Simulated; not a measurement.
**Run report: In2O3, field-gradient calculation**

The run: field-gradient calculation of In2O3 (R-3c, 10 atoms in the cell). Method and program: DFT, PBE, plane-wave PAW, default files, scalar-relativistic, no spin polarisation.

The structure derives from an entry of the Crystallography Open Database. Figures and captions count atoms from 1; the log counts them from 0 in places.

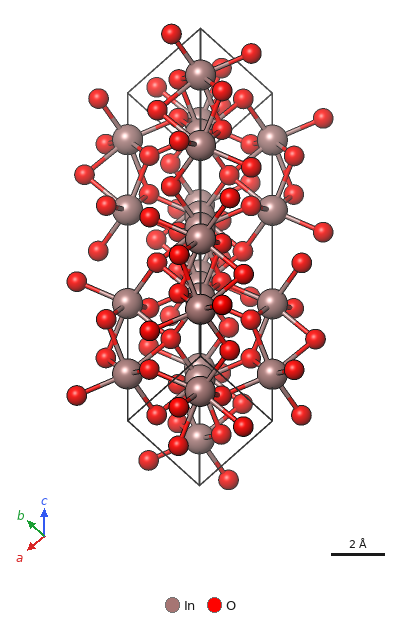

**Figure 1.** The structure as given in the input (ball-and-stick view of the cell 3 times as large as that of the calculation, set on its symmetry axes, seen at an oblique angle; bonded neighbours outside the cell are drawn too). Near neighbours in the crystal (not all of them lie inside the picture): In has 6 O at 2.12 to 2.26 Å; O has 4 In at 2.12 to 2.26 Å.

## Input
```yaml
crystal:
  lattice:
    - [2.7435, 1.5839604635, 4.8366666667]
    - [-2.7435, 1.5839604635, 4.8366666667]
    - [0.0, -3.167920927, 4.8366666667]
  atoms:
    - { symbol: In, position: [0.35731, 0.35731, 0.35731] }
    - { symbol: In, position: [0.14269, 0.14269, 0.14269] }
    - { symbol: In, position: [0.64269, 0.64269, 0.64269] }
    - { symbol: In, position: [0.85731, 0.85731, 0.85731] }
    - { symbol: O, position: [0.548, 0.952, 0.25] }
    - { symbol: O, position: [0.25, 0.548, 0.952] }
    - { symbol: O, position: [0.952, 0.25, 0.548] }
    - { symbol: O, position: [0.452, 0.048, 0.75] }
    - { symbol: O, position: [0.75, 0.452, 0.048] }
    - { symbol: O, position: [0.048, 0.75, 0.452] }
kpoints:
  mp_grid: { grid: [6, 6, 6] }
scf:
  occupations: { method: fermi_dirac, width: 0.01 }
hamiltonian:
  xc: pbe
  pseudopotentials: { kind: paw }
output:
  forces: true
  stress: true
  populations: true
  efg:
    quadrupole_moments_barn: { In: 0.772, O: -0.02558 }
    contact_densities: true
```

Machine: 1 thread of Arm Neoverse N1, 54 GiB of memory available, shared host.

Run as:
```bash
dft run input.yaml --threads 1 --pin off --max-ram 3072MiB --backend cpu --events-out ev --progress --plain --runs-dir out
```

## Log
```
In: output.efg is read without spin–orbit coupling, which moves field gradients at and beside such atoms by some per cent and up to a factor of two; PAW files take it under magnetization.noncollinear and magnetization.spin_orbit
Engine: dft, aarch64-unknown-linux-gnu
Pseudopotentials: kind: paw
Pseudopotential: In, paw, valence charge 13, recommended cutoff 420 eV (normal), In.paw
Pseudopotential: O, paw, valence charge 6, recommended cutoff 420 eV (normal), O.paw
Functional definition: PBE
  parameter kappa = 0.804
  parameter beta = 0.06672455060314922
  exchange = pbe_x(kappa = kappa, mu = beta*pi^2/3)
  correlation = pbe_c(beta = beta)
Crystal: 10 atoms, lattice volume = 126.109 Å³
Basis set: ecut = 420 eV, 2453 PW (Γ), exchange–correlation on 80×80×80 points (8 copies of the dense FFT grid, shifted against one another)
Bands: 54, of which v1, the nominal top of the filled ones, is band 44 counted from 1 (43 counted from 0)
Symmetry: 12 space group operations
Space group: R-3c (ITA 167), of the structure as read, at distance tolerance 5.0e-5 Å
k-points: 32 of 216
Non-local potential: In, projectors of the file, l = 0: 2, l = 1: 2, l = 2: 2, l = 3: 2
Non-local potential: O, projectors of the file, l = 0: 2, l = 1: 2, l = 2: 1
PAW form: soft (Blöchl's): semilocal exchange-correlation on the pseudo side does not see the compensation charge
PAW one-centre angular grid: In, 590 points (default); XC on 64 Gauss nodes
PAW one-centre angular grid: O, 110 points (default); XC on 64 Gauss nodes
Initial density: superposition of atomic densities (neutral atoms: chi_scale 0, normalization atom), corrected by the library's trained network
Initial wavefunctions: pseudopotential atomic-orbital guess
Functional: x = pbe(κ = 0.804, μ = 0.2195149727645171), c = pbe(β = 0.06672455060314922)
SCF iter   1: F=—  HF=-25796.295054 eV  |F-HF|=—  |Δ(HF+E_count)|=         —  Δρ=9.65e-4  dr2=4.16e-4  ethr=1.77e-3  ⟨swp⟩=6.2  Hψ=7066  notcnv=0  defer=4
preconditioner: auto → Resta (q_TF=auto, 2.569 Å⁻¹)  ε∞=4.6  [insulator: Δε(μ)=1.298 eV  Ē_g=16.390 eV  σ=0.010 eV  W_gap=1.00  n_scr=32 (ndim 8)  ℏωp=31.0 eV  f_vac=0.019  D(μ)=0.00/eV (n_scr^D=0)  ε∞_Penn≈4.6]
SCF iter   2: F=—  HF=-25796.295718 eV  |F-HF|=—  |Δ(HF+E_count)|=   6.64e-4  Δρ=5.24e-4  dr2=8.84e-5  ethr=4.73e-7  ⟨swp⟩=2.7  Hψ=3907  notcnv=0  defer=149
SCF iter   3: F=—  HF=-25796.296065 eV  |F-HF|=—  |Δ(HF+E_count)|=   3.47e-4  Δρ=2.22e-4  dr2=2.43e-5  ethr=1.00e-7  ⟨swp⟩=2.0  Hψ=2155  notcnv=0  defer=149
SCF iter   4: F=—  HF=-25796.296134 eV  |F-HF|=—  |Δ(HF+E_count)|=   6.89e-5  Δρ=3.18e-5  dr2=1.50e-6  ethr=2.76e-8  ⟨swp⟩=2.5  Hψ=2987  notcnv=0  defer=149
SCF iter   5: F=—  HF=-25796.296135 eV  |F-HF|=—  |Δ(HF+E_count)|=   9.85e-7  Δρ=9.31e-6  dr2=1.18e-7  ethr=1.70e-9  ⟨swp⟩=3.0  Hψ=3347  notcnv=0  defer=149
SCF iter   6: F=-25796.296135 eV  HF=-25796.296135 eV  |F-HF|=8.73e-9  |Δ(HF+E_count)|=   1.16e-7  Δρ=3.19e-6  dr2=1.19e-8  ethr=1.14e-10  ⟨swp⟩=9.0  Hψ=7487  notcnv=0
SCF 1 converged in 6 iterations: F = -25796.296135 eV  dr2 = 1.19e-8
  greatest PAW one-centre occupation: 0.990 electrons in one spin orbital (limit 2), on the In atom at site 2 (counted from 0), in its partial waves of l = 2
SCF converged after 6 iterations
Free energy (F): -25796.296135 eV
Harris-Foulkes:  -25796.296135 eV  (|F-HF|=8.73e-9)
Internal energy: -25796.296135 eV  (E = F + TS)
E sigma→0 (E₀):  -25796.296135 eV
Fermi energy:    9.657937 eV
--- Per-component energies (eV) ---
  E_band       = 41.041169
  E_kinetic    = 2036.798166
  E_local      = -5861.424910  (includes V_loc(G=0)·N_el)
  E_nonlocal   = 1775.040217
  E_hartree    = 2256.544307
  E_xc         = -1298.895901
  E_vxc        = -957.462168  (∫ρ·V_xc dr)
  E_paw        = -17593.263200  (= ΣΔE_a)
  E_vpaw       = -1465.012788  (= ΣTr[D̂ρ^β])
  E_aug_tail   = 0.014555  (compensation charges beyond the density's cutoff)
  E_ewald      = -7111.109369
  E_smearing   = -0.000000  (= −TS)
  E_closure    = -0.000000  (closes the sum)
  Σ components = -25796.296135   (vs F -25796.296135, Δ=0.00e0)
--- Forces (eV/Å), atoms counted from 1 ---
  atom   1  In     0.00000000     0.00000000     0.02001559
  atom   2  In     0.00000000     0.00000000    -0.02001559
  atom   3  In    -0.00000000     0.00000000    -0.02001559
  atom   4  In    -0.00000000    -0.00000000     0.02001559
  atom   5  O     -0.12590304    -0.00000000    -0.00000000
  atom   6  O      0.06295152    -0.10903523    -0.00000000
  atom   7  O      0.06295152     0.10903523    -0.00000000
  atom   8  O      0.12590304     0.00000000     0.00000000
  atom   9  O     -0.06295152     0.10903523     0.00000000
  atom  10  O     -0.06295152    -0.10903523     0.00000000
  max |Σ_I F_I| component: 2.78e-17 eV/Å
--- Stress (GPa, compression-positive) ---
        8.914197       0.000000       0.000000
        0.000000       8.914197      -0.000000
        0.000000      -0.000000       7.511294
  P = ⅓ Tr σ = 8.4466 GPa (84.466 kbar)
--- PAW observables at the nuclei: V_zz in 10²¹ V/m², potentials from the cell's mean, atoms counted from 1 ---
  atom   1  In V_zz =    +4.849638   η = 0.0000   by run symmetry: allowed   C_q = +90.5276 MHz
            electrostatic potential = -7941.719392 V   contact ρ = 1132925.869323 e/Å³
  atom   2  In V_zz =    +4.849638   η = 0.0000   by run symmetry: allowed   C_q = +90.5276 MHz
            electrostatic potential = -7941.719392 V   contact ρ = 1132925.869323 e/Å³
  atom   3  In V_zz =    +4.849638   η = 0.0000   by run symmetry: allowed   C_q = +90.5276 MHz
            electrostatic potential = -7941.719392 V   contact ρ = 1132925.869323 e/Å³
  atom   4  In V_zz =    +4.849638   η = 0.0000   by run symmetry: allowed   C_q = +90.5276 MHz
            electrostatic potential = -7941.719392 V   contact ρ = 1132925.869323 e/Å³
  atom   5  O  V_zz =    -4.542221   η = 0.5429   by run symmetry: allowed   C_q = +2.8095 MHz
            electrostatic potential = -627.693502 V   contact ρ = 2157.937689 e/Å³
  atom   6  O  V_zz =    -4.542221   η = 0.5429   by run symmetry: allowed   C_q = +2.8095 MHz
            electrostatic potential = -627.693502 V   contact ρ = 2157.937689 e/Å³
  atom   7  O  V_zz =    -4.542221   η = 0.5429   by run symmetry: allowed   C_q = +2.8095 MHz
            electrostatic potential = -627.693502 V   contact ρ = 2157.937689 e/Å³
  atom   8  O  V_zz =    -4.542221   η = 0.5429   by run symmetry: allowed   C_q = +2.8095 MHz
            electrostatic potential = -627.693502 V   contact ρ = 2157.937689 e/Å³
  atom   9  O  V_zz =    -4.542221   η = 0.5429   by run symmetry: allowed   C_q = +2.8095 MHz
            electrostatic potential = -627.693502 V   contact ρ = 2157.937689 e/Å³
  atom  10  O  V_zz =    -4.542221   η = 0.5429   by run symmetry: allowed   C_q = +2.8095 MHz
            electrostatic potential = -627.693502 V   contact ρ = 2157.937689 e/Å³
--- Band table (eV; the first three rows and the last of 32) ---
  k-point 0: bands = ["-8.6457", "-7.7670", "-7.7670", "-7.5435", "-7.5435", "-7.4448", "-3.3348", "-3.3348", "-3.1786", "-3.1786", "-3.1728", "-3.0472", "-3.0194", "-3.0194", "-2.9728", "-2.9728", "-2.9185", "-2.9185", "-2.8110", "-2.7997", "-2.7997", "-2.7908", "-2.4953", "-2.4953", "-1.7771", "-1.7771", "3.3391", "3.7197", "4.9533", "4.9533", "5.6944", "5.9711", "6.3586", "6.3586", "6.4899", "8.2233", "8.2233", "8.5240", "8.6206", "8.6206", "8.7273", "8.7273", "8.9534", "8.9534", "10.2974", "14.6120", "15.3063", "16.3629", "18.2205", "18.2460", "18.2460", "18.5510", "18.9751", "18.9751"]
  k-point 1: bands = ["-8.5684", "-7.7575", "-7.7515", "-7.6091", "-7.5605", "-7.4756", "-3.3159", "-3.3045", "-3.2005", "-3.1855", "-3.1520", "-3.0626", "-3.0076", "-3.0049", "-2.9907", "-2.9748", "-2.9319", "-2.9181", "-2.8242", "-2.7990", "-2.7973", "-2.7229", "-2.5232", "-2.4800", "-1.8963", "-1.8154", "3.4580", "3.7032", "4.6279", "5.3326", "5.4941", "6.1683", "6.4537", "6.7592", "6.9415", "7.4614", "8.0996", "8.1554", "8.5003", "8.5054", "8.7291", "8.7931", "8.7987", "8.9403", "11.1737", "14.9208", "15.1624", "16.0799", "17.1998", "17.8155", "18.5905", "18.6786", "19.4411", "19.5524"]
  k-point 2: bands = ["-8.3586", "-7.8054", "-7.7214", "-7.7057", "-7.6065", "-7.5463", "-3.2903", "-3.2521", "-3.1947", "-3.1741", "-3.1294", "-3.0819", "-3.0423", "-3.0211", "-2.9859", "-2.9788", "-2.9264", "-2.9029", "-2.8636", "-2.8015", "-2.7916", "-2.6359", "-2.5014", "-2.4347", "-2.1295", "-1.9529", "3.7169", "3.9377", "4.1945", "5.3805", "5.9082", "6.3160", "6.4921", "6.9334", "7.3213", "7.4691", "7.7302", "7.8011", "8.3349", "8.3627", "8.3905", "8.4628", "8.8575", "8.9948", "12.6006", "14.9279", "15.0632", "15.3643", "16.8690", "17.4449", "18.3730", "19.0795", "19.1995", "19.3804"]
  k-point 31: bands = ["-8.0835", "-8.0835", "-7.6581", "-7.6581", "-7.6581", "-7.6581", "-3.2280", "-3.2280", "-3.2147", "-3.2147", "-3.2147", "-3.2147", "-3.0408", "-3.0408", "-3.0408", "-3.0408", "-2.8160", "-2.8160", "-2.8160", "-2.8160", "-2.6991", "-2.6991", "-2.2243", "-2.2243", "-2.2243", "-2.2243", "3.9808", "3.9808", "5.4039", "5.4039", "6.0768", "6.0768", "6.0768", "6.0768", "6.9791", "6.9791", "7.9034", "7.9034", "7.9034", "7.9034", "8.8052", "8.8052", "8.8052", "8.8052", "13.4378", "13.4378", "16.2229", "16.2229", "17.3407", "17.3407", "18.8149", "18.8149", "18.8149", "18.8149"]
--- Löwdin populations: 10 sites ---
  site symbol       q [e]
     0     In     11.8193
     1     In     11.8193
     2     In     11.8193
     3     In     11.8193
     4      O      6.7429
     5      O      6.7429
     6      O      6.7429
     7      O      6.7429
     8      O      6.7429
     9      O      6.7429
  spilling = 0.003017 (of n_electrons = 88.000000)
```

## File populations.tsv
```
# site	symbol	l	j	q
# orbitals = lowdin
# n_electrons = 88.000000
# spilling = 0.003017
0	In	0_5S	-	0.680805
0	In	1_5P	-	1.151399
0	In	2_4D	-	9.987132
1	In	0_5S	-	0.680805
1	In	1_5P	-	1.151399
1	In	2_4D	-	9.987132
2	In	0_5S	-	0.680805
2	In	1_5P	-	1.151399
2	In	2_4D	-	9.987132
3	In	0_5S	-	0.680805
3	In	1_5P	-	1.151399
3	In	2_4D	-	9.987132
4	O	0_2S	-	1.718440
4	O	1_2P	-	5.024422
5	O	0_2S	-	1.718440
5	O	1_2P	-	5.024422
6	O	0_2S	-	1.718440
6	O	1_2P	-	5.024422
7	O	0_2S	-	1.718440
7	O	1_2P	-	5.024422
8	O	0_2S	-	1.718440
8	O	1_2P	-	5.024422
9	O	0_2S	-	1.718440
9	O	1_2P	-	5.024422
```

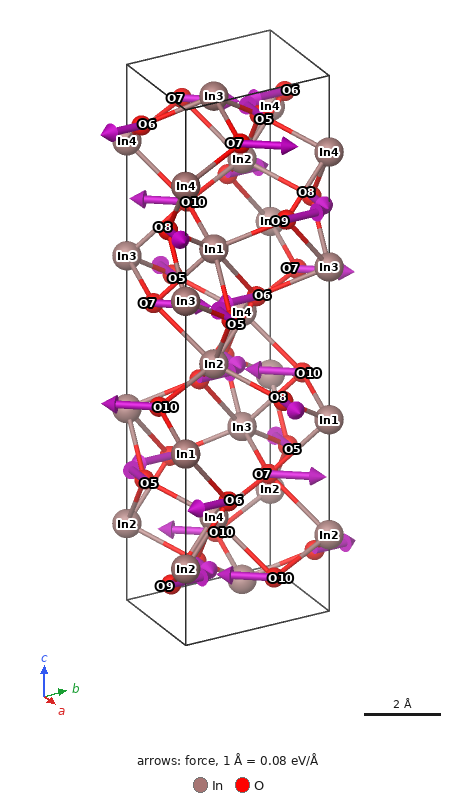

**Figure 2.** Forces on the atoms as pink arrows (ball-and-stick view of the cell 3 times as large as that of the calculation, set on its symmetry axes, seen slightly off an axis; atoms are numbered from 1 in the order of the input). The largest act on all 6 O atoms (0.13 eV/Å). The geometry is not a stationary point of this energy.

## Key numbers

| quantity | value |
| --- | --- |
| outcome | converged |
| space group (tolerance 0.01 Å) | R-3c (167) |
| electrons treated | 88 |
| free energy | −25796.2961 eV |
| Fermi energy | 9.658 eV |
| gap on the k-point mesh | 1.30 eV |
| pressure | 8.45 GPa |
| field gradient V_zz (10²¹ V/m²) | In 4.85, In 4.85, In 4.85, In 4.85, O −4.54, O −4.54, O −4.54, O −4.54 (the first 8 of 10 sites) |
| largest force (length of the vector) | 0.126 eV/Å |
| wall time | 34 s |
| peak memory | 0.51 GiB |

## Notes

The program warns: the field gradients leave out spin–orbit coupling. The cell is under a pressure of 8.4 GPa at this level, so it is not at its equilibrium volume.
